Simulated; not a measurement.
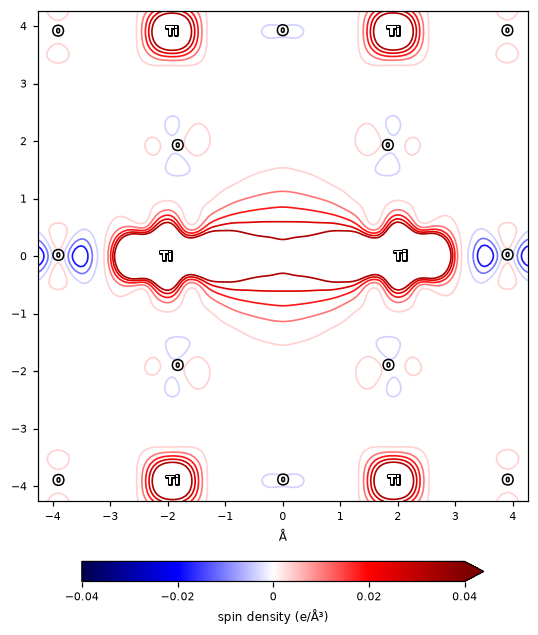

The picture shows: An oxygen vacancy in SrTiO3 (40-site supercell, charge +1 at the neutral defect's positions). Spin density (up less down): a map on a plane through the defect site (centre) and two of its neighbours; periodic copies of the defect may show near the edges.

Host space group Pm-3m; k mesh 2×2×2, Gaussian smearing of 0.05 eV; spin-polarised; the charge is compensated by a uniform background, with no correction for the cell's size. Periodic copies of the defect are only 7.8 Å apart, so its states may overlap. The defect started at one place with small seeded moments; other sites and spin states weren't tried.

All numbers below come from DFT PBE, scalar-relativistic, plane waves, PAW.

In a PAW calculation such maps are meaningful between the atoms, not at the nuclei.

Question: How large is the moment, and where does it sit?

Answer: The supercell carries 0.9 μB.
The unpaired spin is spread over eight of the cell's eight Ti atoms, so it isn't localised in this cell: about 55 % lies on the 14 atoms within 2.9 Å of the site, out of 39. The largest shares are on two Ti atoms 2.0 Å from the site (30 % together), two Ti atoms 5.9 Å from the site (15 % together) and four Ti atoms 4.4 Å from the site (25 % together).
Shares are sums over atomic cells sized by the Bader volumes.
The cell has no gap at its Fermi level, so the moment rests on partly filled levels; PBE's spreading of carriers and the small cell can cause this, and an isolated defect may keep a whole moment.
The cell has no gap at its Fermi level, and in so small a cell a shallow state also piles up near the site, so this doesn't show a bound level.

Run times: 3 min (charged defect) and 7.2 s (perfect supercell), on 4 threads of Arm Neoverse V1, with other jobs on the host.
